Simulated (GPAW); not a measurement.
# X-ray absorption near the Ti K edge of NaTiS₂ in polarised light

NaTiS₂ (space group P3̄m1, No. 164), a = 3.557 Å and c = 6.721 Å. The nearest neighbours of the Ti atom in question are six S at 2.50 Å. GPAW gave the spectrum, with LDA and dipole transitions into the empty bands. One of the 16 atoms of the repeated cell carries a core hole, and the excited electron sits in the lowest empty state. The lines are broadened by a Gaussian of 0.94 eV full width that widens to 3.5 eV at 25 eV.

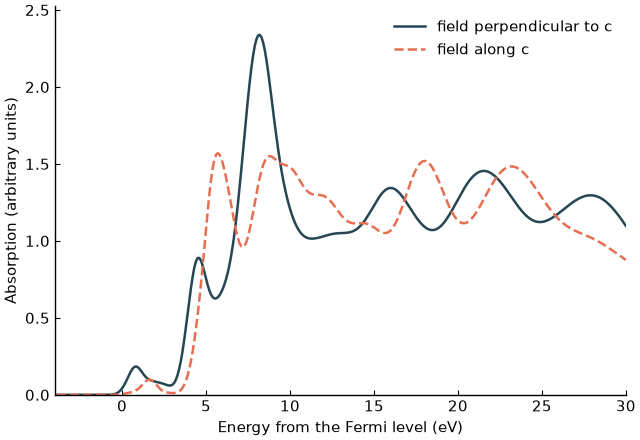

The highest maximum belongs to the field perpendicular to c, at 8.2 eV; the curve for the field along c peaks at 5.7 eV with 67 % of that height. Over the first 5 eV the field perpendicular to c meets 1.9 times the absorption of the field along c. At a K edge the field picks out the empty p states that point along it, so the difference shows how these are oriented. Quadrupole transitions into the 3d states, which add to the pre-edge, are left out. The holes repeat every 6.7 Å, close enough that they may still act on each other. The structure is taken as given: this run doesn't tell whether it is the form that the compound takes at room conditions.

Values given without a source come from calculations.

What the underlying runs cost (GPAW, LDA, NaTiS2, cutoff 500 eV), all on 4 MPI ranks of Arm Neoverse V2, shared host:

| run | atoms | k-mesh | spectrum's k-mesh | empty bands | core hole | wall time |
| --- | --- | --- | --- | --- | --- | --- |
| SCF | 4 | 8×8×4 | – | – | – | 22 s |
| core-level spectrum | 16 | 4×4×4 | 4×4×4 | 198 | XCH | 12 min |
